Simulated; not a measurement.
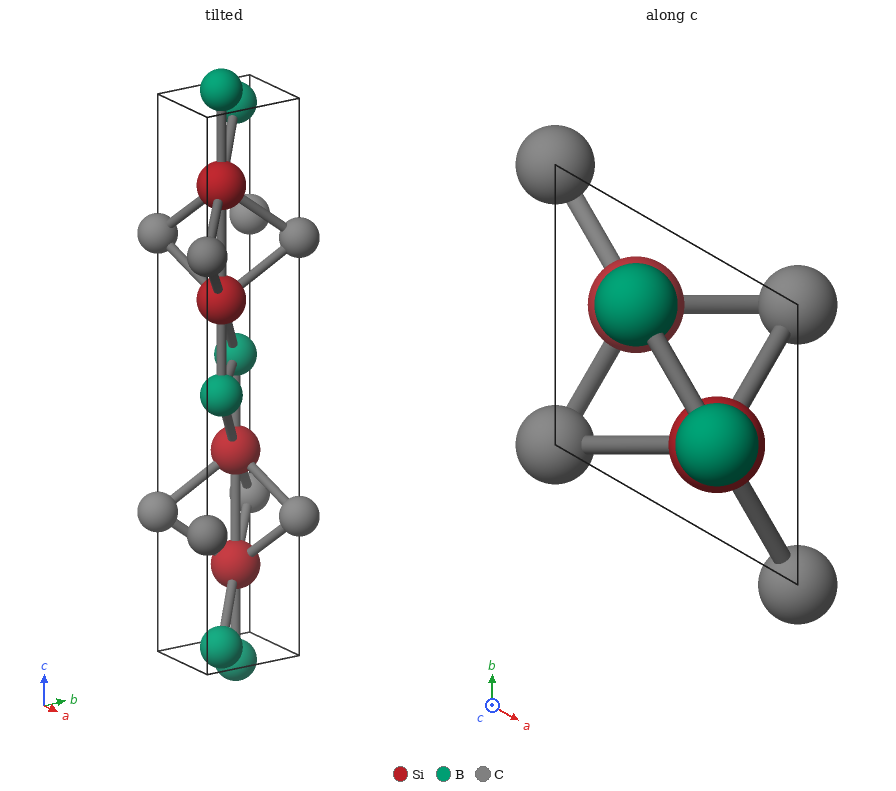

Crystal structure, ball-and-stick style, seen slightly off an axis and along the c axis. Atoms at the boundary of the conventional unit cell (the box) are drawn once for each face, edge or corner they touch. Cell: a = 2.95 Å, b = 2.95 Å, c = 11.60 Å, α = 90.00°, β = 90.00°, γ = 120.00°.

It goes back to a structure type filled with these elements by a generator (whether the compound takes this form wasn't checked). Earlier steps of the study may have refined or changed the cell and positions. A calculation with the program used it as input.

What can be read from this drawing?

Answer. Chemical formula Si₂B₂C. It belongs to space group P6_3/mmc (No. 194) and has a primitive hexagonal lattice. The cell has 10 atoms, namely 4 Si, 4 B, 2 C. With all contacts inside bonding distance counted, the coordination numbers are Si 8, B 7 and C 6.

The calculation used DFT PBE, scalar-relativistic, plane waves, PAW, with a cutoff energy of 420 eV, Brillouin-zone sampling on a 12×12×4 mesh, Gaussian smearing of 0.1 eV, no spin polarisation.

How large a gap does the method give, if there is one?

Answer. A metal: bands cross the Fermi level.

What net charge does each kind of atom have (Bader)?

Answer. Si +2.24 e; B -0.95 e; C -2.58 e.

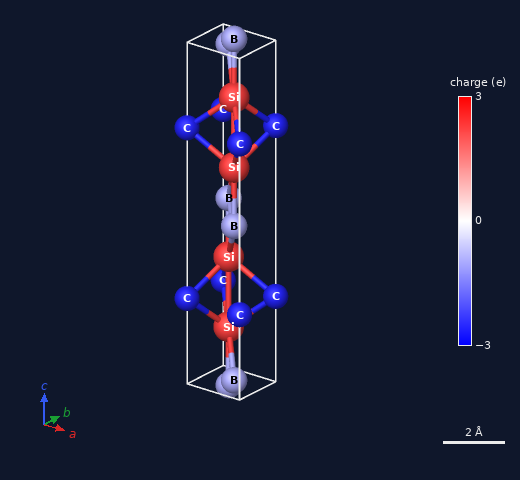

The atoms coloured by those charges. The run's cell of 10 atoms is drawn.

Is this the optimised geometry for these settings?

Answer. Yes. All forces vanish to within 0.01 eV/Å. The pressure is 0.0 GPa, close to zero.

Time and hardware: the PBE single point behind this (10 atoms in its input) took 2.6 min of wall time on one thread of Arm Neoverse V1, with a peak memory of 0.51 GiB. Command: `dft run input.yaml --threads 1 --pin off --max-ram 2560MiB --backend cpu --events-out ev --progress --plain --runs-dir out`. The host was shared with other jobs. The program was a development build.
